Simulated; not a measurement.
# CuSbS2 (Chalcostibite): how G0W0 depends on its starting point, part 2 of 2

Aim: G0W0 for CuSbS2 (Chalcostibite) on several starting functionals, at one mesh, band count and screening cutoff.

G0W0 on several functionals, plane waves, PAW. Known limits of the many-body steps: not at the basis limit; d shell near the gap, gap tends to lie low; no spin-orbit coupling; coarse k mesh.

So far. Step 2 (G0W0 on LDA): The gap on the mesh goes from 0.81 eV to 1.19 eV, a correction of +0.38 eV. Between the two edge states, bare exchange in place of the xc potential would open the gap by 8.02 eV, and correlation takes back 7.64 eV. Step 3 (G0W0 on r2SCAN): Against the run with 2×4×2 mesh, 988 empty bands, screening to 120 eV, PAW set soft_1 files on LDA, the gap moves by −0.05 eV, while the start moved by +0.26 eV.

In doubt: masses and optical values from hybrid runs of this build are listed as unsure (step 4), which bears on the screening that GW takes from such a start; one-shot GW on d or f shells is unsure, so the values of those runs are not to be relied on.

## 4. G0W0 on HSE06

This step: G0W0 on HSE06, plane waves, PAW; PAW set soft_1.

input.yaml reads:

```yaml
crystal:
  lattice:
    - [6.016, 0.0, 0.0]
    - [0.0, 3.7968, 0.0]
    - [0.0, 0.0, 14.499]
  atoms:
    - { symbol: Cu, position: [0.7463, 0.75, 0.1721] }
    - { symbol: Cu, position: [0.7537, 0.25, 0.6721] }
    - { symbol: Cu, position: [0.2463, 0.75, 0.3279] }
    - { symbol: Cu, position: [0.2537, 0.25, 0.8279] }
    - { symbol: Sb, position: [0.2245, 0.25, 0.0636] }
    - { symbol: Sb, position: [0.2755, 0.75, 0.5636] }
    - { symbol: Sb, position: [0.7245, 0.25, 0.4364] }
    - { symbol: Sb, position: [0.7755, 0.75, 0.9364] }
    - { symbol: S, position: [0.624, 0.25, 0.096] }
    - { symbol: S, position: [0.876, 0.75, 0.596] }
    - { symbol: S, position: [0.124, 0.25, 0.404] }
    - { symbol: S, position: [0.376, 0.75, 0.904] }
    - { symbol: S, position: [0.131, 0.75, 0.1787] }
    - { symbol: S, position: [0.369, 0.25, 0.6787] }
    - { symbol: S, position: [0.631, 0.75, 0.3213] }
    - { symbol: S, position: [0.869, 0.25, 0.8213] }
kpoints:
  mp_grid: { grid: [2, 4, 2] }
hamiltonian:
  xc: hse06
  pseudopotentials: { kind: paw, paw: { folder: soft_1 } }
scf:
  occupations: { method: fixed }
gw:
  n_empty_bands: 988
  ecut_chi: 120.0
  qp_bands: [v4, c4]
  qp_kpoints: band_edges
  screening: { model: contour_deformation }
```

Launch:

```console
dft run input.yaml --threads 3 --pin off --max-ram 92160MiB --backend cuda --events-out ev --progress --plain --runs-dir out --devices 1 --max-vram 13GiB
```

Numbers of over 12 decimals in the logs are rounded to 6 here.

What it wrote:

```text
GPUs: using 1 of 1 available (devices: 1).
[...]
davidson cushion auto → on  (no smearing: the cushion is to keep the highest requested band from converging to the state above it; pin scf.eigensolver.cushion to override)
[...]
GPU FFT provider: cuFFT
GPU libraries: cuBLAS 13.8.2, cuFFT 12.4.0, cuSOLVER 12.3.4
Crystal: 16 atoms, lattice volume = 331.180 Å³
Basis set: ecut = 420 eV, 6481 PW (Γ)
[...]
0    95     10.4859    -9.6163    -3.7434   -13.3809  0.7863    10.5071    10.5071  root
     0    96     10.8270    -9.5093    -3.7700   -13.3014  0.7833    10.8491    10.8491  root
[...]
11    93      9.9602   -10.5924    -3.3546   -14.0045  0.7899    10.0178    10.0177  root
    11    94      9.9602   -10.5924    -3.3546   -14.0045  0.7899    10.0178    10.0177  root
    11    95      9.9602   -10.5924    -3.3546   -14.0045  0.7899    10.0178    10.0177  root
    11    96      9.9602   -10.5924    -3.3546   -14.0045  0.7899    10.0178    10.0177  root
[key lines of the parts left out:]
Free energy (F): -59677.053015 eV
Fermi energy:    8.258582 eV
```

The job ended after 4.3 min (1 × NVIDIA H100 80GB HBM3 (shared by 6 runs) with 3 threads of AMD EPYC 7R13 (Zen 3), shared host; peak memory 5.2 GiB).

Numbers from this step:

```yaml
bands_summed: 1080
rpa_eps_infinity_on_this_mesh_eigenvalues: 7.668, 8.732, 9.886
plane_waves_in_the_screening_matrix: 1021
g0w0_gap_on_the_mesh: 1.400 eV
k_of_the_valence_top: 0, 0, 0
k_of_the_conduction_bottom: -0.5, -0.5, -0.5
starting_gap_on_the_mesh: 1.702 eV
least_direct_g0w0_gap_on_the_computed_points: 1.499 eV
```

Against the run with 2×4×2 mesh, 988 empty bands, screening to 120 eV, PAW set soft_1 files on r2SCAN, the gap moves by +0.26 eV, while the start moved by +0.63 eV.

## 5. Side by side

All on the 2×4×2 mesh with 988 empty bands and screening to 120 eV. Times are wall times on 1 × NVIDIA H100 80GB HBM3 (shared by 6 runs) with 3 threads of AMD EPYC 7R13 (Zen 3), shared host, good to a factor of about two.

| start | starting gap (eV) | shift (eV) | G0W0 gap (eV) | RPA ε∞ (harmonic mean) | Z (valence, conduction) | time |
| --- | --- | --- | --- | --- | --- | --- |
| LDA | 0.81 | +0.38 | 1.19 | 14.10 | 0.69, 0.75 | 93 s |
| r2SCAN | 1.07 | +0.07 | 1.14 | 11.41 | 0.70, 0.77 | 2.8 min |
| HSE06 | 1.70 | −0.30 | 1.40 | 8.67 | 0.74, 0.79 | 4.3 min |

The parts of the quasiparticle energy at the two band edges (eV; QP = start + Σx + Σc − Vxc):

| run | edge | start | Σx | Σc | Vxc | Z | QP |
| --- | --- | --- | --- | --- | --- | --- | --- |
| LDA | valence top | 8.60 | -31.39 | 4.44 | -26.90 | 0.69 | 8.55 |
| LDA | conduction bottom | 9.41 | -11.83 | -3.20 | -15.37 | 0.75 | 9.74 |
| r2SCAN | valence top | 8.82 | -32.83 | 4.81 | -28.04 | 0.70 | 8.84 |
| r2SCAN | conduction bottom | 9.89 | -11.58 | -3.18 | -14.84 | 0.77 | 9.98 |
| HSE06 | valence top | 8.25 | -29.32 | 3.67 | -26.02 | 0.74 | 8.62 |
| HSE06 | conduction bottom | 9.96 | -10.59 | -3.35 | -14.00 | 0.79 | 10.02 |

For a hybrid start, Vxc holds its share of exact exchange.

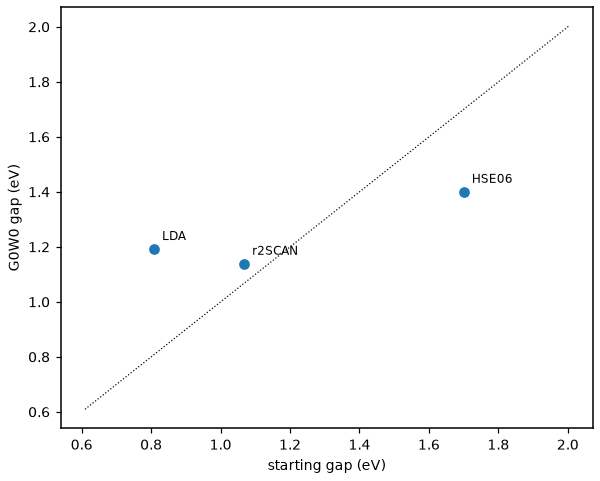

G0W0 gap against starting gap; on the dotted line the correction would vanish.

## 6. Results

- G0W0@LDA: 1.19 eV (start 0.81 eV)
- G0W0@r2SCAN: 1.14 eV (start 1.07 eV)
- G0W0@HSE06: 1.40 eV (start 1.70 eV)
- known limits: not at the basis limit; d shell near the gap, gap tends to lie low; no spin-orbit coupling; coarse k mesh

The starting gaps span 0.89 eV and the G0W0 gaps 0.26 eV. Between LDA and HSE06, 0.21 eV of the 0.89 eV survives, 23 %. The order is not kept throughout: r2SCAN starts 0.26 eV above LDA and ends 0.05 eV below it, so orbitals matter beside the gap. HSE06 screens less than LDA (ε∞ 8.67 against 14.10). Of the 0.21 eV by which its G0W0 gap is higher, the correlation part gives +0.61 eV, and exchange with the one-particle terms, which follow the orbitals, −0.40 eV. On HSE06 the correction is negative: that start lies above its own G0W0 value. The smallest correction, +0.07 eV, is on r2SCAN, the start nearest to reproducing itself. Bands and cutoff are finite, so the gap is not at the basis limit. The miss can reach some tenths of an eV and take either sign; the mesh is an error of its own. The 2×4×2 mesh is coarse for this cell (its supercell is 12 Å along the shortest edge). The RPA ε∞ on it, from the LDA start, is 11.35, 14.47 and 18.01; such meshes misread the long-range screening, most where the gap is narrow. A d shell, filled or nearly so, lies near the gap. One-shot GW converges very slowly in bands there, not always from below, and on a semilocal start the gap tends to come out low; starts rich in exact exchange can overshoot instead. The many-body steps are scalar-relativistic: spin-orbit coupling is not in them.

[Paths, hosts, dates, memory and timing lines, banners, echoed tables and standing remarks are left out of the program output.]

[Logs are printed without paths, hosts, clocks, repeated set-up lines and the standing remarks that a program may print on its own settings, such as how far it seeks lower states.]

[Runs of the session that timed out or met a known fault of the program may be left out.]

[Cells called generated may have been cut or substituted from an entry of the Crystallography Open Database or the Materials Project.]

[Hosts, paths, dates, database ids (printed as entryN), source tags and the programs' standing remarks are cut or masked in the printed files.]
